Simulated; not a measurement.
# C2H3ClO: reading failed and doubtful runs

Aim: try 2 inputs for C2H3ClO as typed, read how each ends, and find what has to change.

Method: the settings change from run to run; program: unnamed code, Gaussian basis.

### Step 1. The relaxed structure

An earlier PBE0-D4 in a triple-zeta def2 set relaxation fixed the geometry.

SMILES `CC(=O)Cl`, 7 atoms, charge 0, spin multiplicity 1.

Atoms are counted from 1 here; the program's logs count them from 0.

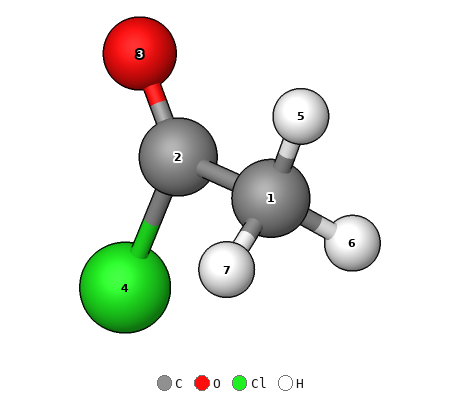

The structure; carbon grey, oxygen red, chlorine green, hydrogen white; atoms are numbered from 1 in the order of the file.

### Step 2. Try 1

Input file in.yaml:

```yaml
crystal:
  periodic: [false, false, false]
  atoms:
    - {symbol: C, position_ang: [0.144707, 0.666771, 0.108718]}
    - {symbol: C, position_ang: [0.017291, -0.815932, 0.021548]}
    - {symbol: O, position_ang: [0.681655, -1.630900, 0.554888]}
    - {symbol: Cl, position_ang: [-1.337211, -1.306827, -1.046886]}
    - {symbol: H, position_ang: [0.973201, 0.921270, 0.767532]}
    - {symbol: H, position_ang: [-0.788502, 1.089998, 0.483902]}
    - {symbol: H, position_ang: [0.308868, 1.075619, -0.889701]}
basis:
  gaussian: {orbitals: ANO-RCC-VTZP, final_grid: {core_spheres: 5, valence_spheres: 4, degree: 11}}
total_charge: -3
magnetization: {spin_polarized: true, initial_magnetization: 1}
hamiltonian: {xc: {name: r2SCAN0}}
output: {forces: true}
```

Started as:

```
> dft run in.yaml --threads 4 --pin off --events-out ev --progress --plain --max-ram 10444MiB
```

Standard output:

```text
Functional definition: r2SCAN0
  name "r2SCAN0"
  cite "Bursch, Neugebauer, Ehlert & Grimme, J. Chem. Phys. 156, 134105 (2022) doi:10.1063/5.0086040"
  cite "Furness, Kaplan, Ning, Perdew & Sun, J. Phys. Chem. Lett. 11, 8208 (2020) doi:10.1021/acs.jpclett.0c02405"
  cite "Furness, Kaplan, Ning, Perdew & Sun, J. Phys. Chem. Lett. 11, 9248 (2020) doi:10.1021/acs.jpclett.0c03077"
  parent r2scan
  parameter a = 0.25
  parameter k0 = 0.174
  parameter k1 = 0.065
  parameter a1 = 4.9479
  exchange = (1 - a)*r2scan_x(k0 = k0, k1 = k1, a1 = a1) + a*exact_x
  correlation = r2scan_c
1197 factors; their error is unknown
mean field evaluation 1: about -16609.2808 eV, gradient 1.1e2 eV
mean field evaluation 2: about -16323.1557 eV, gradient 2.8e2 eV
mean field evaluation 4: about -16693.8798 eV, gradient 5.4e1 eV
mean field evaluation 8: about -16719.5806 eV, gradient 3.3e0 eV
mean field evaluation 16: about -16719.9742 eV, gradient 1.7e-1 eV
mean field evaluation 32: about -16719.9748 eV, gradient 5.7e-5 eV
mean field evaluation 64: about -16719.9748 eV, gradient 3.0e-3 eV
mean field evaluation 96: about -16719.9743 eV, gradient 1.7e-1 eV
mean field evaluation 128: about -16718.2541 eV, gradient 4.6e0 eV
mean field evaluation 160: about -16719.9233 eV, gradient 4.0e-4 eV
a density is far from that of the atoms, so the factors are made again for it
1084 factors; integrals over basis functions are off by at most 6.9e-4 eV
mean field evaluation 192: about -16719.9726 eV, gradient 1.6e-1 eV
mean field -16719.97501723 eV, -614.4477486770 hartree, gradient 1.5e-5 eV, S^2 1.533184; 0 other end points of the search recorded, 0 dependent functions left out
the calculation of the forces begins
reference -16719.97504572 eV, -614.4477497241 hartree; 22, 21 occupied and 144, 145 virtual orbitals, 1084 factors
Total energy: -16719.97504572 eV, -614.4477497241 hartree
Relativity: scalar
Atom 0 at     0.144707     0.666771     0.108718 Å, force    -0.055311    -0.648068    -0.033525 eV/Å
Atom 1 at     0.017291    -0.815932     0.021548 Å, force     0.726676     2.251447     0.550925 eV/Å
Atom 2 at     0.681655    -1.630900     0.554888 Å, force     0.259521    -1.075999     0.215201 eV/Å
Atom 3 at    -1.337211    -1.306827    -1.046886 Å, force    -0.684745    -0.528585    -0.534840 eV/Å
Atom 4 at     0.973201     0.921270     0.767532 Å, force    -0.216806    -0.253393    -0.166856 eV/Å
Atom 5 at    -0.788502     1.089998     0.483902 Å, force    -0.093107     0.128847     0.084137 eV/Å
Atom 6 at     0.308868     1.075619    -0.889701 Å, force     0.063773     0.125751    -0.115041 eV/Å
Dipole moment:    -1.643404    -5.094384    -1.255211 e Å
```

Wall time 53 s (4 threads of Arm Neoverse V1, shared host); peak memory 0.72 GiB.

What is wrong: The run converged, but a converged run isn't a right one. The charge is far from anything that the molecule holds. It asks for charge -3; the species has 0. Its energy belongs to another ion. To mend it, type the charge that the molecule really has.

### Step 3. Try 2

Input file in.yaml:

```yaml
crystal:
  periodic: [false, false, false]
  atoms:
    - {symbol: C, position_ang: [0.144707, 0.666771, 0.108718]}
    - {symbol: C, position_ang: [0.017291, -0.815932, 0.021548]}
    - {symbol: O, position_ang: [0.681655, -1.630900, 0.554888]}
    - {symbol: Cl, position_ang: [-1.337211, -1.306827, -1.046886]}
    - {symbol: H, position_ang: [0.973201, 0.921270, 0.767532]}
    - {symbol: H, position_ang: [-0.788502, 1.089998, 0.483902]}
    - {symbol: H, position_ang: [0.308868, 1.075619, -0.889701]}
basis:
  gaussian: {orbitals: cc-pVTZ-rifit}
hamiltonian: {xc: {name: wPBEh}}
output: {forces: true}
```

Launched as before.

Standard output:

```text
Functional definition: wPBEh
  name "wPBEh"
  cite "Heyd, Scuseria & Ernzerhof, J. Chem. Phys. 118, 8207 (2003) doi:10.1063/1.1564060"
  cite "Krukau, Vydrov, Izmaylov & Scuseria, J. Chem. Phys. 125, 224106 (2006) doi:10.1063/1.2404663"
  cite "Heyd & Scuseria, J. Chem. Phys. 120, 7274 (2004) doi:10.1063/1.1668634"
  cite "Ernzerhof & Perdew, J. Chem. Phys. 109, 3313 (1998) doi:10.1063/1.476928"
  cite "Perdew, Burke & Ernzerhof, Phys. Rev. Lett. 77, 3865 (1996) doi:10.1103/PhysRevLett.77.3865"
  parent pbe
  parameter a = 0.25
  parameter omega = 0.11/bohr
  exchange = wpbe_x - a*pbe_x_sr(omega) + a*exact_x_sr(omega)
  correlation = pbe_c
1368 factors; their error is unknown
63 factors; integrals over basis functions are off by at most 4.6e-7 eV
mean field evaluation 1: about -16477.8445 eV, gradient 3.3e1 eV
mean field evaluation 2: about -16474.2739 eV, gradient 5.6e1 eV
mean field evaluation 4: about -16479.7990 eV, gradient 1.9e0 eV
mean field evaluation 8: about -16479.8109 eV, gradient 6.8e-2 eV
mean field evaluation 16: about -16479.8147 eV, gradient 8.1e-5 eV
a density is far from that of the atoms, so the factors are made again for it
2718 factors; integrals over basis functions are off by at most 8.7e-4 eV
63 factors; integrals over basis functions are off by at most 4.6e-7 eV
mean field -16479.81474212 eV, -605.6220213533 hartree, gradient 4.2e-5 eV, S^2 0.000000; 0 other end points of the search recorded, 0 dependent functions left out
the calculation of the forces begins
reference -16479.81475349 eV, -605.6220217712 hartree; 20, 20 occupied and 435, 435 virtual orbitals, 2718 factors
Total energy: -16479.81475349 eV, -605.6220217712 hartree
Atom 0 at     0.144707     0.666771     0.108718 Å, force    -0.126738     0.093267    -0.103847 eV/Å
Atom 1 at     0.017291    -0.815932     0.021548 Å, force     1.256627    -1.749759     1.009939 eV/Å
Atom 2 at     0.681655    -1.630900     0.554888 Å, force    -1.470553     1.891655    -1.179885 eV/Å
Atom 3 at    -1.337211    -1.306827    -1.046886 Å, force     0.370952     0.335892     0.290356 eV/Å
Atom 4 at     0.973201     0.921270     0.767532 Å, force    -0.273760    -0.120321    -0.217712 eV/Å
Atom 5 at    -0.788502     1.089998     0.483902 Å, force     0.270929    -0.227885    -0.085869 eV/Å
Atom 6 at     0.308868     1.075619    -0.889701 Å, force    -0.027457    -0.222850     0.287017 eV/Å
Dipole moment:     0.026455     0.448526     0.016670 e Å
```

Wall time 24 s (4 threads of Arm Neoverse V1, shared host); peak memory 2.6 GiB.

Diagnosis: It ended without an error, which proves nothing about the input. The set cc-pVTZ-rifit is made for fitting, not for orbitals. Its energy is that of an unsuitable basis. Cure: name an orbital basis such as cc-pVTZ, and keep the fitting set for the fitting key.

### Step 4. Summary

```tsv
try	level	ended	cause	time
1	r2SCAN0/ANO-RCC-VTZP	converged	the charge is far from anything that the molecule holds	53 s
2	wPBEh/cc-pVTZ-rifit	converged	the set cc-pVTZ-rifit is made for fitting, not for orbitals	24 s
```

**Reading.** 2 converged. The dangerous case is the input that converges on a wrong geometry, charge, spin, basis or grid: often only a look at the input shows it.
